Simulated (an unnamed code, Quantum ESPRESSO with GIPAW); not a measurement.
## NaBH4: NMR parameters from first principles

Wanted: NMR shieldings and quadrupolar couplings for each site of NaBH4.

Method: DFT, PBEsol, plane-wave PAW (pslibrary 1.0.0 recipes), scalar-relativistic, GIPAW; a patched development version of the program, in Quantum ESPRESSO with GIPAW 8.0dev (patched build).

## (1) The structure

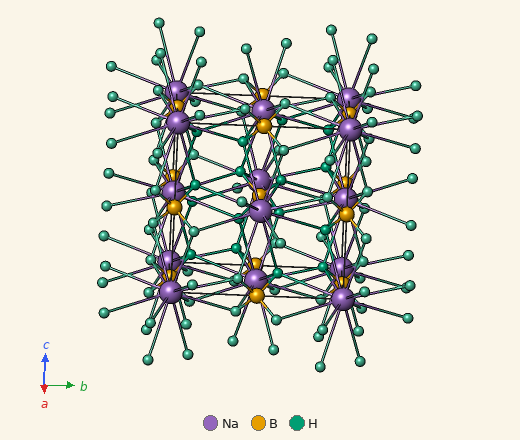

The starting structure, seen slightly off an axis (sodium purple, boron orange, hydrogen teal). Some periodic images of atoms are drawn too.

The cell is a computed entry of the Materials Project; it need not be the form that is stable at ambient conditions.

This structure had its atoms relaxed beforehand (DFT, PBEsol, plane-wave PAW (pslibrary 1.0.0 recipes), Quantum ESPRESSO with GIPAW), starting from the database entry, since shieldings follow bond lengths closely.

## (2) The SCF step

GIPAW is a response on top of the ground state, so the wavefunctions come first. Their errors pass straight into the induced current, hence the tight threshold. No empty states are asked for: the response is solved without them. The mesh has a spacing of 0.26 Å⁻¹ at most. The PAW files were made with ld1.x from the pslibrary 1.0.0 recipes, with GIPAW reconstruction switched on.

scf.in reads:

```
&control
  calculation = 'scf'
  prefix = 'x'
  outdir = './tmp/'
  pseudo_dir = './'
/
&system
  ibrav = 0
  nat = 24
  ntyp = 3
  ecutwfc = 75
  ecutrho = 450
  nbnd = 32
/
&electrons
  conv_thr = 1.0d-10
  mixing_beta = 0.7
  electron_maxstep = 100
/
ATOMIC_SPECIES
  Na 22.990 Na.pbesol-spn-kjpaw_psl.1.0.0-gipaw.UPF
  B 10.810 B.pbesol-n-kjpaw_psl.1.0.0-gipaw.UPF
  H 1.008 H.pbesol-kjpaw_psl.1.0.0-gipaw.UPF
CELL_PARAMETERS angstrom
  6.07187800 0.00000000 0.00000000
  0.00000000 6.07187800 0.00000000
  0.00000000 0.00000000 6.07187800
ATOMIC_POSITIONS crystal
  Na 0.50000000 0.00000000 0.50000000
  Na 0.50000000 0.50000000 0.00000000
  Na 0.00000000 0.50000000 0.50000000
  Na 0.00000000 0.00000000 0.00000000
  B 0.00000000 0.00000000 0.50000000
  B 0.50000000 0.00000000 0.00000000
  B 0.00000000 0.50000000 0.00000000
  B 0.50000000 0.50000000 0.50000000
  H 0.88300180 0.38301084 0.88300180
  H 0.88300180 0.88300180 0.38301084
  H 0.38301084 0.88300180 0.88300180
  H 0.88300180 0.61698916 0.11699820
  H 0.88300180 0.11699820 0.61698916
  H 0.38301084 0.11699820 0.11699820
  H 0.11699820 0.38301084 0.11699820
  H 0.11699820 0.88300180 0.61698916
  H 0.61698916 0.88300180 0.11699820
  H 0.11699820 0.61698916 0.88300180
  H 0.11699820 0.11699820 0.38301084
  H 0.61698916 0.11699820 0.88300180
  H 0.61731688 0.61731688 0.61731688
  H 0.61731688 0.38268312 0.38268312
  H 0.38268312 0.61731688 0.38268312
  H 0.38268312 0.38268312 0.61731688
K_POINTS automatic
  4 4 4 1 1 1
```

Started as:

```sh
$ mpirun -np 4 pw.x -nk 4 -in scf.in > scf.out
```

The program printed:

```text
using ibrav=0 with symmetry is DISCOURAGED, use correct ibrav instead

     bravais-lattice index     =            0
     lattice parameter (alat)  =      11.4742  a.u.
     unit-cell volume          =    1510.6565 (a.u.)^3
     number of atoms/cell      =           24
     number of atomic types    =            3
     number of electrons       =        64.00
     number of Kohn-Sham states=           32
     kinetic-energy cutoff     =      75.0000  Ry
     charge density cutoff     =     450.0000  Ry
     scf convergence threshold =      1.0E-10
     mixing beta               =       0.7000
     number of iterations used =            8  plain     mixing
     Exchange-correlation= SLA-PW-PSX-PSC
                           (   1   4  10   8   0   0   0)
[...]
Na                9.00    22.99000     Na( 1.00)
     B                 3.00    10.81000     B ( 1.00)
     H                 1.00     1.00800     H ( 1.00)

     24 Sym. Ops. (no inversion) found
[...]
number of k points=     4
[...]
Dense  grid:   243441 G-vectors     FFT dimensions: (  80,  80,  80)

     Smooth grid:   132451 G-vectors     FFT dimensions: (  64,  64,  64)

     Initial potential from superposition of free atoms

     starting charge      63.9730, renormalised to      64.0000
     Starting wfcs are   52 randomized atomic wfcs

     Self-consistent Calculation

     iteration #  1     ecut=    75.00 Ry     beta= 0.70
     Davidson diagonalization with overlap
     ethr =  1.00E-02,  avg # of iterations =  2.0

     total energy              =    -497.26773449 Ry
     estimated scf accuracy    <       1.69777533 Ry

     iteration #  2     ecut=    75.00 Ry     beta= 0.70
     Davidson diagonalization with overlap
     ethr =  2.65E-03,  avg # of iterations =  2.0

     total energy              =    -497.58042317 Ry
     estimated scf accuracy    <       0.13560802 Ry

     iteration #  3     ecut=    75.00 Ry     beta= 0.70
     Davidson diagonalization with overlap
     ethr =  2.12E-04,  avg # of iterations =  3.2

     total energy              =    -497.60519095 Ry
     estimated scf accuracy    <       0.00744419 Ry

[...]
total energy              =    -497.61026037 Ry
[...]
iteration # 13     ecut=    75.00 Ry     beta= 0.70
     Davidson diagonalization with overlap
     ethr =  6.81E-13,  avg # of iterations =  2.2

     total energy              =    -497.61026037 Ry
     estimated scf accuracy    <          2.1E-10 Ry

     iteration # 14     ecut=    75.00 Ry     beta= 0.70
     Davidson diagonalization with overlap
     ethr =  3.28E-13,  avg # of iterations =  2.2

     End of self-consistent calculation
     [one-electron energies left out]

!    total energy              =    -497.61026037 Ry
     total all-electron energy =     -1513.157424 Ry
     estimated scf accuracy    <          2.1E-11 Ry

     The total energy is the sum of the following terms:
     one-electron contribution =    -336.02822978 Ry
     hartree contribution      =     184.72159530 Ry
     xc contribution           =     -80.42721763 Ry
     ewald contribution        =    -188.94918094 Ry
     one-center paw contrib.   =     -76.92722733 Ry

     convergence has been achieved in  14 iterations
[...]
JOB DONE.
```

It took 21 s on 4 MPI ranks of Intel Xeon 6975P-C (Granite Rapids), shared host; peak memory 1.1 GiB.

It converged in 14 cycles to an estimated accuracy of 2e-11 Ry, on 4 irreducible k-points.

## (3) Shieldings

The job finds the current that a weak uniform field induces (applied as a long wave, q_gipaw) and the field that this current makes at each nucleus. On atoms with p or d valence electrons much of the paramagnetic part arises close to the nucleus, where the PAW partial waves rebuild the true states. pawproj makes the reconstruction use the PAW data sets' own projectors.

nmr.in reads:

```
&inputgipaw
  job = 'nmr'
  prefix = 'x'
  tmp_dir = './tmp/'
  restart_mode = 'from_scratch'
  verbosity = 'low'
  q_gipaw = 0.01
  spline_ps = .true.
  conv_threshold = 1.0d-11
  use_nmr_macroscopic_shape = .false.
  pawproj(1) = .true.
  pawproj(2) = .true.
  pawproj(3) = .true.
/
```

Started as:

```sh
$ mpirun -np 4 gipaw.x -in nmr.in > nmr.out
```

The program printed:

```text
[banner, memory and clock lines left out]
[a note of our patched build left out]

     Parallelizing q-star over 1 images

     IMPORTANT: XC functional enforced from input :
     Exchange-correlation= PBESOL
                           (   1   4  10   8   0   0   0)
     Any further DFT definition will be discarded
     Please, verify this is what you really want

[...]
projs nearly linearly dependent: l=0  n1,n2= 1, 2  s=  0.99970544
[...]
alpha_pv=     97.8451 eV

     spline_ps is .false., expect some extrapolation errors

     q-space interpolation up to    90.00 Rydberg

     GIPAW job: nmr
     NMR macroscopic correction: no
[...]
Computing the magnetic susceptibility     isolve=0    ethr=  0.1000E-10
     Starting from scratch
     k-point #    1 of     4      pool #  1    cpu time:       1.4
[...]
End of magnetic susceptibility calculation

     f-sum rule (1st term):
           -53.0727          0.0000          0.0000
             0.0000        -53.0727          0.0000
             0.0000          0.0000        -53.0727

     f-sum rule (2nd term):
            -1.5287          0.0000          0.0000
             0.0000         -1.5287          0.0000
             0.0000          0.0000         -1.5287

     f-sum rule (should be   -54.5942):
           -54.6013          0.0000          0.0000
             0.0000        -54.6013          0.0000
             0.0000          0.0000        -54.6013

[... susceptibilities left out ...]
     Contributions to the NMR chemical shifts: -------------------------------

     Macroscopic shape contribution in ppm:                    0.00
             0.0000          0.0000          0.0000
             0.0000          0.0000          0.0000
             0.0000          0.0000          0.0000

     Core contribution in ppm:

     Atom  1  Na  pos: (  0.500000  0.000000  0.500000)  core sigma:         376.66
     Atom  2  Na  pos: (  0.500000  0.500000  0.000000)  core sigma:         376.66
     Atom  3  Na  pos: (  0.000000  0.500000  0.500000)  core sigma:         376.66
     Atom  4  Na  pos: (  0.000000  0.000000  0.000000)  core sigma:         376.66
     Atom  5  B   pos: (  0.000000  0.000000  0.500000)  core sigma:         164.77
     Atom  6  B   pos: (  0.500000  0.000000  0.000000)  core sigma:         164.77
     Atom  7  B   pos: (  0.000000  0.500000  0.000000)  core sigma:         164.77
     Atom  8  B   pos: (  0.500000  0.500000  0.500000)  core sigma:         164.77
     Atom  9  H   pos: (  0.883002  0.383011  0.883002)  core sigma:           0.00
     Atom 10  H   pos: (  0.883002  0.883002  0.383011)  core sigma:           0.00
     Atom 11  H   pos: (  0.383011  0.883002  0.883002)  core sigma:           0.00
     Atom 12  H   pos: (  0.883002  0.616989  0.116998)  core sigma:           0.00
     Atom 13  H   pos: (  0.883002  0.116998  0.616989)  core sigma:           0.00
     Atom 14  H   pos: (  0.383011  0.116998  0.116998)  core sigma:           0.00
     Atom 15  H   pos: (  0.116998  0.383011  0.116998)  core sigma:           0.00
     Atom 16  H   pos: (  0.116998  0.883002  0.616989)  core sigma:           0.00
     Atom 17  H   pos: (  0.616989  0.883002  0.116998)  core sigma:           0.00
     Atom 18  H   pos: (  0.116998  0.616989  0.883002)  core sigma:           0.00
[...]
Atom 23  H   pos: (  0.382683  0.617317  0.382683)  core sigma:           0.00
     Atom 24  H   pos: (  0.382683  0.382683  0.617317)  core sigma:           0.00

     Bare contribution in ppm:

     Atom  1  Na  pos: (  0.500000  0.000000  0.500000)  bare sigma:         128.37
[...]
Atom  2  Na  pos: (  0.500000  0.500000  0.000000)  bare sigma:         128.37
[...]
Atom  3  Na  pos: (  0.000000  0.500000  0.500000)  bare sigma:         128.37
[...]
Atom  4  Na  pos: (  0.000000  0.000000  0.000000)  bare sigma:         128.86
[...]
Atom  5  B   pos: (  0.000000  0.000000  0.500000)  bare sigma:          -7.00
[...]
Atom  6  B   pos: (  0.500000  0.000000  0.000000)  bare sigma:          -7.00
[...]
Atom  7  B   pos: (  0.000000  0.500000  0.000000)  bare sigma:          -7.00
[...]
Atom  8  B   pos: (  0.500000  0.500000  0.500000)  bare sigma:          -5.48
[...]
Atom  9  H   pos: (  0.883002  0.383011  0.883002)  bare sigma:          22.87
[...]
Atom 10  H   pos: (  0.883002  0.883002  0.383011)  bare sigma:          22.87
[...]
Atom 11  H   pos: (  0.383011  0.883002  0.883002)  bare sigma:          22.87
[...]
Atom 12  H   pos: (  0.883002  0.616989  0.116998)  bare sigma:          22.87
[...]
Atom 13  H   pos: (  0.883002  0.116998  0.616989)  bare sigma:          22.87
[...]
Atom 14  H   pos: (  0.383011  0.116998  0.116998)  bare sigma:          22.87
[...]
Atom 15  H   pos: (  0.116998  0.383011  0.116998)  bare sigma:          22.87
[...]
Atom 16  H   pos: (  0.116998  0.883002  0.616989)  bare sigma:          22.87
[...]
Paramagnetic US L_R Q_R contribution in ppm:

     Atom  1  Na  pos: (  0.500000  0.000000  0.500000)  para_lq sigma:        -658.89
[...]
Atom  2  Na  pos: (  0.500000  0.500000  0.000000)  para_lq sigma:        -658.89
[...]
Atom  3  Na  pos: (  0.000000  0.500000  0.500000)  para_lq sigma:        -658.89
[...]
Atom  4  Na  pos: (  0.000000  0.000000  0.000000)  para_lq sigma:        -658.82
[...]
Atom  5  B   pos: (  0.000000  0.000000  0.500000)  para_lq sigma:          -2.86
[...]
Atom  6  B   pos: (  0.500000  0.000000  0.000000)  para_lq sigma:          -2.86
[...]
Atom  7  B   pos: (  0.000000  0.500000  0.000000)  para_lq sigma:          -2.86
[...]
Atom  8  B   pos: (  0.500000  0.500000  0.500000)  para_lq sigma:          -2.85
[...]
Atom  9  H   pos: (  0.883002  0.383011  0.883002)  para_lq sigma:           0.00
[...]
Atom 10  H   pos: (  0.883002  0.883002  0.383011)  para_lq sigma:           0.00
[...]
Atom 11  H   pos: (  0.383011  0.883002  0.883002)  para_lq sigma:           0.00
[...]
Atom 12  H   pos: (  0.883002  0.616989  0.116998)  para_lq sigma:           0.00
[...]
Atom 13  H   pos: (  0.883002  0.116998  0.616989)  para_lq sigma:           0.00
[...]
Atom 14  H   pos: (  0.383011  0.116998  0.116998)  para_lq sigma:           0.00
[...]
Atom 15  H   pos: (  0.116998  0.383011  0.116998)  para_lq sigma:           0.00
[...]
Atom 16  H   pos: (  0.116998  0.883002  0.616989)  para_lq sigma:           0.00
[...]
Atom 17  H   pos: (  0.616989  0.883002  0.116998)  para_lq sigma:           0.00
[...]
Atom 18  H   pos: (  0.116998  0.616989  0.883002)  para_lq sigma:           0.00
[...]
Atom 23  H   pos: (  0.382683  0.617317  0.382683)  para_lq sigma:           0.00
[...]
Atom 24  H   pos: (  0.382683  0.382683  0.617317)  para_lq sigma:           0.00
[...]
Total NMR chemical shifts in ppm: ---------------------------------------
     (adopting the Simpson convention for anisotropy and asymmetry)-----------

     Atom  1  Na  pos: (  0.500000  0.000000  0.500000)  Total sigma:         559.70
           558.4976          0.0000          0.0000
             0.0000        562.1174         -0.0000
             0.0000         -0.0000        558.4976

     Na      1    anisotropy:      3.62    eta:    0.0000
[...]
Atom  2  Na  pos: (  0.500000  0.500000  0.000000)  Total sigma:         559.70
[... its tensor is left out ...]
     Atom  3  Na  pos: (  0.000000  0.500000  0.500000)  Total sigma:         559.70
[... its tensor is left out ...]
     Atom  4  Na  pos: (  0.000000  0.000000  0.000000)  Total sigma:         564.74
           564.7430          0.0000          0.0000
             0.0000        564.7430          0.0000
             0.0000          0.0000        564.7430

     Na      4    anisotropy:      0.00    eta:    0.0000
[...]
Atom  5  B   pos: (  0.000000  0.000000  0.500000)  Total sigma:         136.96
           136.5823          0.0000         -0.0000
            -0.0000        136.5823          0.0000
            -0.0000         -0.0000        137.7156

     B       5    anisotropy:      1.13    eta:    0.0000
[...]
Atom  6  B   pos: (  0.500000  0.000000  0.000000)  Total sigma:         136.96
[... its tensor is left out ...]
     Atom  7  B   pos: (  0.000000  0.500000  0.000000)  Total sigma:         136.96
[... its tensor is left out ...]
     Atom  8  B   pos: (  0.500000  0.500000  0.500000)  Total sigma:         139.40
           139.4020         -0.0000          0.0000
             0.0000        139.4020          0.0000
             0.0000          0.0000        139.4020

     B       8    anisotropy:      0.00    eta:    0.0000
[...]
Atom  9  H   pos: (  0.883002  0.383011  0.883002)  Total sigma:          23.91
            23.7912          0.9995          1.0580
             0.6638         24.1626          0.6638
             1.0580          0.9995         23.7912

     H       9    anisotropy:      2.72    eta:    0.3015
[...]
Atom 10  H   pos: (  0.883002  0.883002  0.383011)  Total sigma:          23.91
[... its tensor is left out ...]
     Atom 11  H   pos: (  0.383011  0.883002  0.883002)  Total sigma:          23.91
[... its tensor is left out ...]
     Atom 12  H   pos: (  0.883002  0.616989  0.116998)  Total sigma:          23.91
[... its tensor is left out ...]
     Atom 13  H   pos: (  0.883002  0.116998  0.616989)  Total sigma:          23.91
[... its tensor is left out ...]
     Atom 14  H   pos: (  0.383011  0.116998  0.116998)  Total sigma:          23.91
[... its tensor is left out ...]
     Atom 15  H   pos: (  0.116998  0.383011  0.116998)  Total sigma:          23.91
[... its tensor is left out ...]
     Atom 16  H   pos: (  0.116998  0.883002  0.616989)  Total sigma:          23.91
[... its tensor is left out ...]
     Atom 17  H   pos: (  0.616989  0.883002  0.116998)  Total sigma:          23.91
[... its tensor is left out ...]
     Atom 18  H   pos: (  0.116998  0.616989  0.883002)  Total sigma:          23.91
[... its tensor is left out ...]
     Atom 19  H   pos: (  0.116998  0.116998  0.383011)  Total sigma:          23.91
[... its tensor is left out ...]
     Atom 20  H   pos: (  0.616989  0.116998  0.883002)  Total sigma:          23.91
[... its tensor is left out ...]
     Atom 21  H   pos: (  0.617317  0.617317  0.617317)  Total sigma:          24.37
            24.3693          0.4465          0.4465
             0.4465         24.3693          0.4465
             0.4465          0.4465         24.3693

     H      21    anisotropy:      1.34    eta:    0.0000
[...]
Atom 22  H   pos: (  0.617317  0.382683  0.382683)  Total sigma:          24.37
[... its tensor is left out ...]
     Atom 23  H   pos: (  0.382683  0.617317  0.382683)  Total sigma:          24.37
[... its tensor is left out ...]
     Atom 24  H   pos: (  0.382683  0.382683  0.617317)  Total sigma:          24.37
[... its tensor is left out ...]
```

Run time: 2.4 min. Hardware: 4 MPI ranks; peak memory 0.69 GiB.

The f-sum rule is met to 0.0071 of 54.6 (0.01 %). Converged shieldings require that this miss be small, but a small miss does not prove them.

From the symmetric part of each tensor, with principal values σ11 ≤ σ22 ≤ σ33: σ_iso is their mean, the span is σ33 − σ11 and the skew 3(σ_iso − σ22)/span. (gipaw.x prints an anisotropy in another convention.)

```
 site  atom no.  atoms in cell  σ_iso (ppm)  span (ppm)  skew
Na(1)         1              3        559.7         3.6  1.00
Na(2)         4              1        564.7         0.0     -
 B(1)         5              3        137.0         1.1  1.00
 B(2)         8              1        139.4         0.0     -
 H(1)         9             12        23.91        3.00  0.63
 H(2)        21              4        24.37        1.34  1.00
```

The macroscopic shape term is switched off. For a spherical sample the valence susceptibility of this run would add about 6 ppm to every site, a rough estimate, since the susceptibility converges slowly and lacks part of the PAW terms. Differences within the crystal don't depend on it, but shieldings of different compounds can't be compared to better than a few ppm without it.

Na(2) and B(2) sit on cubic site symmetry, where the tensor must be isotropic. An axis of order three or more runs through Na(1), B(1) and H(2), so two principal values coincide and the skew is ±1. In this run the largest span is that of Na(1) (site symmetry -42m), with principal values 558.5, 558.5 and 562.1 ppm.

(Part 1 of 2 ends here.)

[Banner, clock, file and message-heading lines were taken out of the pw.x and gipaw.x logs.]

[Logs are printed without paths, hosts, clocks, repeated set-up lines and the standing remarks that a program may print on its own settings, such as how far it seeks lower states.]

[Hosts, paths, dates, database ids (printed as entryN), source tags and the programs' standing remarks are cut or masked in the printed files.]

[Where no reference line passes its bar on scatter, no shift is given, so a measured shift of this compound may stand uncompared.]
